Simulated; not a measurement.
# Optical spectrum of Ga2SeS (model structure), level by level

How far do the settings move the optical read-outs of Ga2SeS (model structure)? The structure is a model built here, which may or may not match a known phase.

Calculated with an electronic-structure code; DFT, PBE, plane-wave PAW, default files, scalar-relativistic, independent-particle optical response without local fields.

**1. Set-up**

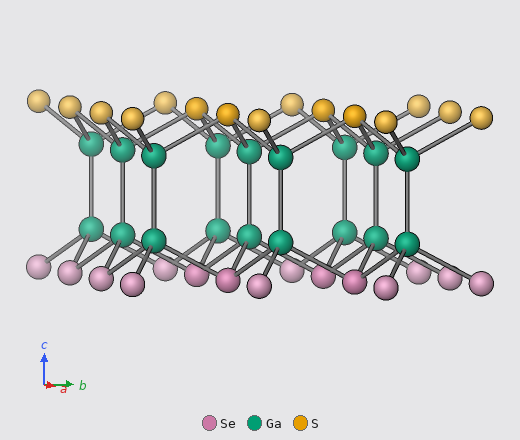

The cell as given, from the side, with the c axis up (selenium pink, gallium teal, sulfur orange). 2×2×1 cells are drawn. Some periodic images of atoms are drawn too.

The cell holds 4 atoms: 1 Se, 2 Ga and 1 S. Its edges and angles: a = 3.669 Å, b = 3.669 Å, c = 33.025 Å, α = 90.0°, β = 90.0°, γ = 60.0°. The Se of the upper face replaced by S in a single layer of GaSe. Vacuum lies along c. The height across the vacuum is the one that the program set for its solve, not the one typed.

**2. Relaxation**

Spectra hang on bond lengths, so the cell is first brought to its minimum.

This step: DFT, PBE, plane-wave PAW, default files, scalar-relativistic, relaxation.

Input file input.yaml:

```yaml
crystal:
  lattice:
    - [3.66890897, 0.0, 0.0]
    - [1.83445449, 3.17736837, 0.0]
    - [0.0, 0.0, 20.74487116]
  atoms:
    - { symbol: Se, position: [0.66666667, 0.66666667, 0.38882735] }
    - { symbol: Ga, position: [0.0, 0.0, 0.44290587] }
    - { symbol: Ga, position: [0.0, 0.0, 0.5570461] }
    - { symbol: S, position: [0.66666667, 0.66666667, 0.61117265] }
  periodic: [true, true, false]
kpoints:
  mp_grid: { grid: [8, 8, 1] }
scf:
  occupations: { method: fermi_dirac, width: 0.05 }
hamiltonian:
  xc: pbe
  pseudopotentials: { kind: paw }
output:
  forces: true
  stress: true
relax:
  f_tol: 0.02
  max_steps: 50
  cell: {}
```

Started as:

```
dft run input.yaml --threads 4 --pin off --max-ram 8192MiB --backend cpu --events-out ev --progress --plain --runs-dir out
```

Numbers of over 12 decimals in the logs are rounded to 6 here.

Log:

```text
[...]
cell:  # Å, volume = 396.1269 Å³
    - [3.721604, -2.928212381713117e-9, 0]
    - [1.860802, 3.223003, 0]
    - [0, 0, 33.025049]
  atoms:
    - { symbol: Se, position: [0.666667, 0.666667, 0.241240] }
    - { symbol: Ga, position: [3.700743401643804e-17, -9.251858607474689e-18, 0.277967] }
    - { symbol: Ga, position: [3.700743401480776e-17, -9.251858607474689e-18, 0.352774] }
    - { symbol: S, position: [0.666667, 0.666667, 0.384300] }
[key lines of the parts left out:]
SCF converged after 9 iterations
Free energy (F): -13939.637934 eV
Fermi energy:    -4.948815 eV
P = ½ c Tr σ = 0.0246 N/m
```

Run time: 4.6 s. Hardware: 4 threads of AMD EPYC 9R45, shared host; peak memory 0.75 GiB.

With the open boundary the program solves in a cell lengthened to 33.0 Å along the normal; volumes below are of that cell.

Step by step:

```tsv
step	energy less that of the first step (eV)	largest force component (eV/Å)	volume (Å³)
1	0.0000	1.2127	384.99
2	-0.1186	0.2143	391.78
3	-0.1229	0.0490	395.07
4	-0.1233	0.0051	396.13
5*	-0.1238	0.0050	396.13
```

Relaxation steps marked * repeat the geometry before them on a plane-wave basis chosen anew for their cell, so energy and pressure can jump there.

The run keeps the 6 symmetry operations that it works with, so distortions that break them were not tested.

```tsv
cell as run	before	after	change
a (Å)	3.669	3.722	+1.4 %
b (Å)	3.669	3.722	+1.4 %
```

The atoms that moved most (Å, along periodic axes as changes of fractional coordinates times the final cell, across vacuum about the mean position):

```tsv
atom	dx	dy	dz	length
Se1	0.000	0.000	-0.099	0.099
Ga3	0.000	0.000	0.095	0.095
S4	0.000	0.000	0.013	0.013
Ga2	0.000	0.000	-0.008	0.008
```

The relaxed structure:

```xyz
4
Lattice="3.7216 0.0000 0.0000 1.8608 3.2230 0.0000 0.0000 0.0000 33.0250" Properties=species:S:1:pos:R:3
Se    3.7216    2.1487    7.9670
Ga    0.0000    0.0000    9.1799
Ga    0.0000    0.0000   11.6504
S     3.7216    2.1487   12.6915
```

The relaxation ends with a largest force component of 0.0050 eV/Å.

**3. Spectrum**

With the density converged, the vertical transitions are summed over the zone.

This step: DFT, PBE, plane-wave PAW, default files, scalar-relativistic, independent-particle optical response without local fields.

Input file input.yaml:

```yaml
crystal:
  lattice:
    - [3.7216038207, -2.9e-09, 0.0]
    - [1.8608019129, 3.2230034501, 0.0]
    - [0.0, 0.0, 33.0250492031]
  atoms:
    - { symbol: Se, position: [0.6666666667, 0.6666666667, 0.2412400878] }
    - { symbol: Ga, position: [0.0, 0.0, 0.2779666081] }
    - { symbol: Ga, position: [0.0, 0.0, 0.3527744631] }
    - { symbol: S, position: [0.6666666667, 0.6666666667, 0.3842999654] }
  periodic: [true, true, false]
kpoints:
  mp_grid: { grid: [8, 8, 1] }
scf:
  occupations: { method: fixed }
hamiltonian:
  xc: pbe
  pseudopotentials: { kind: paw }
output:
  optics:
    e_range: [0, 15]
    de: 0.05
    sigma: 0.1
    nscf_kmesh: { grid: [15, 15, 1] }
    bands: { spectra_wanted_up_to: 15 }
```

Log:

```text
[...]
Crystal: 4 atoms, lattice volume = 396.127 Å³
Basis set: ecut = 420 eV, 7779 PW (Γ)
Bands: 29, of which v1, the nominal top of the filled ones, is band 24 counted from 1 (23 counted from 0)
[...]
k-points: 10 of 64 (time reversal used)
[...]
SCF 1 converged in 13 iterations: F = -13939.637983 eV  dr2 = 4.03e-12
[...]
SCF converged after 13 iterations
Free energy (F): -13939.637983 eV
[...]
Fermi energy:    -6.018741 eV
[...]
(head of the table of spectra)
# eps_inf(xx yy zz) = 2.713626 2.713626 2.520773
# eps_inf_bands = all
# eps_inf_summed_bands(xx yy zz) = 2.699110 2.699110 2.506113
# eps_inf_completed(xx yy zz) = 2.713626 2.713626 2.520773
# k_sum = mesh_cells
# eps2_relative_error = 0.0004
# eps_inf_relative_error = 0.0040
# f_sum_n_eff(xx yy zz) = 18.739937 18.739937 18.668745 of n_electrons = 48.000000
# f_sum_n_eff_momentum_only(xx yy zz) = 19.617755 19.617755 19.509571
# n_bands = 91
# n_bands_set_by = photon_energy
# valid_up_to_ev = 21.678403
# evaluated_top_ev = 70.350000
# all_electron_strengths = true
# band_completion = completed
# lanczos_steps = 6
# wanted_up_to_ev = 15.000000
# change_inside_cells = 0.0000 (estimated)
```

The job ended after 28 s (4 threads; peak memory 1.5 GiB; 1.8 min of CPU time).

Read-outs, printed or worked out from the files:

```
static polarisability along x                         : 4.503 Å
onset (0.5 % absorbance, or the direct gap if higher) : 2.244 eV
strongest absorbance peak                             : 4.158 eV
peak absorbance                                       : 27.73 %
least direct gap on the mesh                          : 2.133 eV
bands summed                                          : 91
spectra valid up to                                   : 21.68 eV
program's estimate of the k-sum error in Im epsilon   : 0.04 %
electrons in the f-sum                                : 18.74
```

The absorbance of the free sheet, E ∥ x or y has structure finer than the step of the table below, so its rows give means over 1 eV, whole bins alone (the curve runs from 0 to 15 eV). Peaks (eV: height): 4.2: 27.7, 4.7: 27.4, 6.4: 20.1.

Table of absorbance of the free sheet, E ∥ x or y by photon energy; means over each step:

```tsv
photon energy (eV)	absorbance of the free sheet, E ∥ x or y (%)
1	0
2	0.265
3	3.21
4	16.6
5	23.0
6	16.8
7	16.6
8	10.5
9	7.71
10	7.18
11	4.96
12	4.16
13	2.85
14	2.48
```

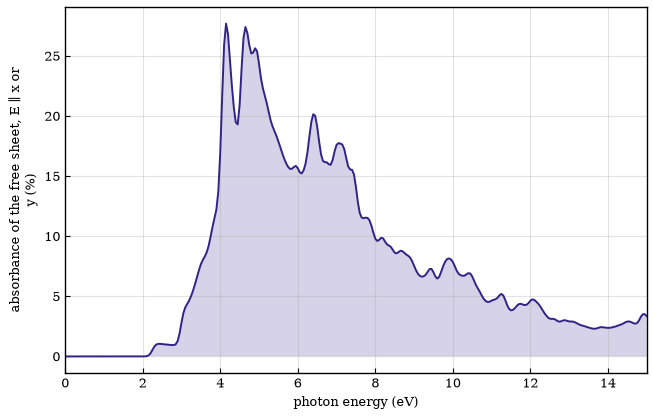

Absorbance of the free sheet, E ∥ x or y against photon energy.

**4. Scissors of 0.5 eV**

A scissors shift moves all empty bands up rigidly, as a cheap stand-in for the quasiparticle correction.

Changes to input.yaml since step 3:

```diff
@@ -23,2 +23,3 @@
     sigma: 0.1
+    scissors: 0.5
     nscf_kmesh: { grid: [15, 15, 1] }
```

Log:

```text
[...]
Crystal: 4 atoms, lattice volume = 396.127 Å³
Basis set: ecut = 420 eV, 7779 PW (Γ)
Bands: 29, of which v1, the nominal top of the filled ones, is band 24 counted from 1 (23 counted from 0)
[...]
k-points: 10 of 64 (time reversal used)
[...]
SCF 1 converged in 13 iterations: F = -13939.637983 eV  dr2 = 4.03e-12
[...]
SCF converged after 13 iterations
Free energy (F): -13939.637983 eV
[...]
Fermi energy:    -6.018741 eV
[...]
(head of the table of spectra)
# eps_inf(xx yy zz) = 2.557250 2.557250 2.379032
# eps_inf_bands = all
# eps_inf_summed_bands(xx yy zz) = 2.542550 2.542550 2.364191
# eps_inf_completed(xx yy zz) = 2.557250 2.557250 2.379032
# k_sum = mesh_cells
# eps2_relative_error = 0.0004
# eps_inf_relative_error = 0.0040
# f_sum_n_eff(xx yy zz) = 18.650309 18.650309 18.582668 of n_electrons = 48.000000
# f_sum_n_eff_momentum_only(xx yy zz) = 19.548072 19.548072 19.439701
# n_bands = 88
# n_bands_set_by = photon_energy
# valid_up_to_ev = 21.809952
# evaluated_top_ev = 70.200000
# all_electron_strengths = true
# band_completion = completed
# lanczos_steps = 6
# wanted_up_to_ev = 15.000000
# change_inside_cells = 0.0000 (estimated)
```

Run time: 28 s. Hardware: 4 threads; peak memory 1.5 GiB; 1.7 min of CPU time.

Numbers from this step:

```
static polarisability along x                         : 4.093 Å
onset (0.5 % absorbance, or the direct gap if higher) : 2.728 eV
strongest absorbance peak                             : 4.659 eV
peak absorbance                                       : 29.82 %
least direct gap on the mesh                          : 2.633 eV
bands summed                                          : 88
spectra valid up to                                   : 21.81 eV
electrons in the f-sum                                : 18.65
```

The absorbance of the free sheet has structure finer than the step of the table below, so its rows give means over 1 eV, whole bins alone (the curve runs from 0 to 15 eV). Peaks (eV: height): base run 4.2: 27.7, 4.7: 27.4, 6.4: 20.1; scissors of 0.5 eV 4.7: 29.8, 5.2: 29.3, 6.9: 21.3.

The runs together. Table of absorbance of the free sheet by photon energy; means over each step:

```tsv
photon energy (eV)	base run (%)	scissors of 0.5 eV (%)
1	0	0
2	0.265	0
3	3.21	1.02
4	16.6	8.79
5	23.0	26.0
6	16.8	19.7
7	16.6	18.1
8	10.5	14.8
9	7.71	9.41
10	7.18	7.53
11	4.96	6.37
12	4.16	4.65
13	2.85	3.68
14	2.48	2.62
```

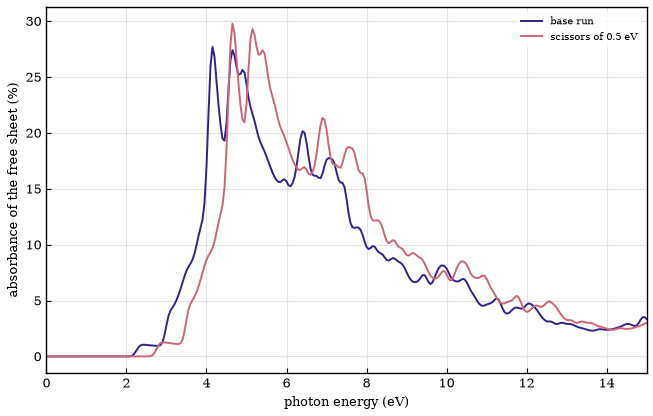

Absorbance of the free sheet against photon energy.

The static polarisability goes from 4.50 to 4.09 Å, the least direct gap goes from 2.13 to 2.63 eV, the onset goes from 2.24 to 2.73 eV and the strongest peak goes from 4.16 to 4.66 eV, at about the same cost.

**5. Functional LDA**

The cell stays as it is, so only the potential changes with the functional.

This step: DFT, LDA, plane-wave PAW, default files, scalar-relativistic, independent-particle optical response without local fields.

Changes to input.yaml since step 4:

```diff
@@ -16,3 +16,3 @@
 hamiltonian:
-  xc: pbe
+  xc: lda
   pseudopotentials: { kind: paw }
@@ -23,3 +23,2 @@
     sigma: 0.1
-    scissors: 0.5
     nscf_kmesh: { grid: [15, 15, 1] }
```

Log:

```text
[...]
Crystal: 4 atoms, lattice volume = 396.127 Å³
Basis set: ecut = 420 eV, 7779 PW (Γ)
Bands: 29, of which v1, the nominal top of the filled ones, is band 24 counted from 1 (23 counted from 0)
[...]
k-points: 10 of 64 (time reversal used)
[...]
SCF 1 converged in 14 iterations: F = -13668.903829 eV  dr2 = 1.63e-12
[...]
SCF converged after 14 iterations
Free energy (F): -13668.903829 eV
[...]
Fermi energy:    -6.231370 eV
[...]
(head of the table of spectra)
# eps_inf(xx yy zz) = 2.819286 2.819286 2.593267
# eps_inf_bands = all
# eps_inf_summed_bands(xx yy zz) = 2.804744 2.804744 2.578582
# eps_inf_completed(xx yy zz) = 2.819286 2.819286 2.593267
# k_sum = mesh_cells
# eps2_relative_error = 0.0004
# eps_inf_relative_error = 0.0039
# f_sum_n_eff(xx yy zz) = 18.746083 18.746083 18.672497 of n_electrons = 48.000000
# f_sum_n_eff_momentum_only(xx yy zz) = 19.702656 19.702656 19.598876
# n_bands = 91
# n_bands_set_by = photon_energy
# valid_up_to_ev = 21.844905
# evaluated_top_ev = 70.650000
# all_electron_strengths = true
# band_completion = completed
# lanczos_steps = 6
# wanted_up_to_ev = 15.000000
# change_inside_cells = 0.0000 (estimated)
```

It took 28 s on 4 threads; peak memory 1.5 GiB; 1.8 min of CPU time.

This step gave:

| Property | Result |
| --- | --- |
| static polarisability along x | 4.781 Å |
| onset (0.5 % absorbance, or the direct gap if higher) | 2.055 eV |
| strongest absorbance peak | 4.041 eV |
| peak absorbance | 29.46 % |
| least direct gap on the mesh | 1.967 eV |
| bands summed | 91 |
| spectra valid up to | 21.84 eV |
| electrons in the f-sum | 18.75 |

The absorbance of the free sheet has structure finer than the step of the table below, so its rows give means over 1 eV, whole bins alone (the curve runs from 0 to 15 eV). Peaks (eV: height): base run 4.2: 27.7, 4.7: 27.4, 6.4: 20.1; functional LDA 4.0: 29.4, 4.5: 27.9, 6.3: 19.7.

The runs together. The absorbance of the free sheet by photon energy; means over each step:

```tsv
photon energy (eV)	base run (%)	functional LDA (%)
1	0	0
2	0.265	0.463
3	3.21	4.24
4	16.6	18.9
5	23.0	21.8
6	16.8	16.9
7	16.6	16.0
8	10.5	9.83
9	7.71	7.32
10	7.18	6.91
11	4.96	4.78
12	4.16	4.01
13	2.85	2.66
14	2.48	2.43
```

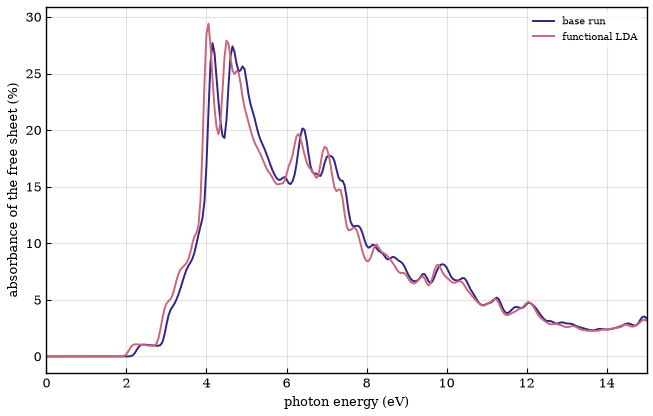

Absorbance of the free sheet, plotted against photon energy.

The static polarisability goes from 4.50 to 4.78 Å, the least direct gap goes from 2.13 to 1.97 eV, the onset goes from 2.24 to 2.06 eV and the strongest peak goes from 4.16 to 4.04 eV, at about the same cost.

**6. The ladder**

Times are for 4 threads of AMD EPYC 9R45, shared host. The runs compared:

```tsv
no.	run	static polarisability along x (Å)	least direct gap on the mesh (eV)	onset (0.5 % absorbance, or the direct gap if higher) (eV)	strongest absorbance peak (eV)	time	memory (GiB)
1	spectrum	4.503	2.133	2.244	4.158	28 s	1.5
2	scissors of 0.5 eV	4.093	2.633	2.728	4.659	28 s	1.5
3	functional LDA	4.781	1.967	2.055	4.041	28 s	1.5
```

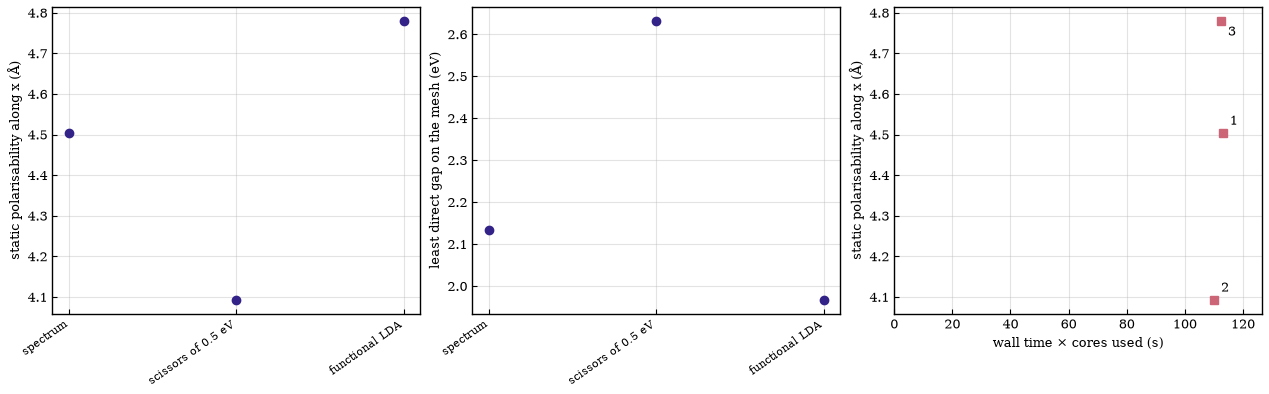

The series as plots; the last panel sets the first result against cost, with the runs numbered as in the table.

**7. What came out**

```json
{
 "static polarisability along x": "4.50 Å",
 "onset (0.5 % absorbance, or the direct gap if higher)": "2.24 eV",
 "strongest absorbance peak": "4.16 eV",
 "peak absorbance": "27.7 %"
}
```

**Reading.** The static polarisability moves most in “scissors of 0.5 eV” (-9 %) and “functional LDA” (+6 %). In the base run the highest peak of the absorbance is 27.7 % of normally incident light, at 4.16 eV (E ∥ x, up to 15 eV). Across the runs of step 6 the static polarisability along x runs from 4.09 Å (scissors of 0.5 eV) to 4.78 Å (functional LDA). Excitons and phonon-assisted transitions are missing, and so are local fields; PBE gaps are as a rule too small, which pulls the onset down and the polarisability up. In the base run ε includes the program's bounded estimate of what the bands above those summed add. In the base run the cell is 33.0 Å high, and the in-plane polarisability is (ε − 1) times that height over 4π; a run in another cell uses its own height.

[Logs are printed without paths, hosts, clocks, repeated set-up lines and the standing remarks that a program may print on its own settings, such as how far it seeks lower states.]

[Hosts, paths, dates, database ids (printed as entryN), source tags and the programs' standing remarks are cut or masked in the printed files.]
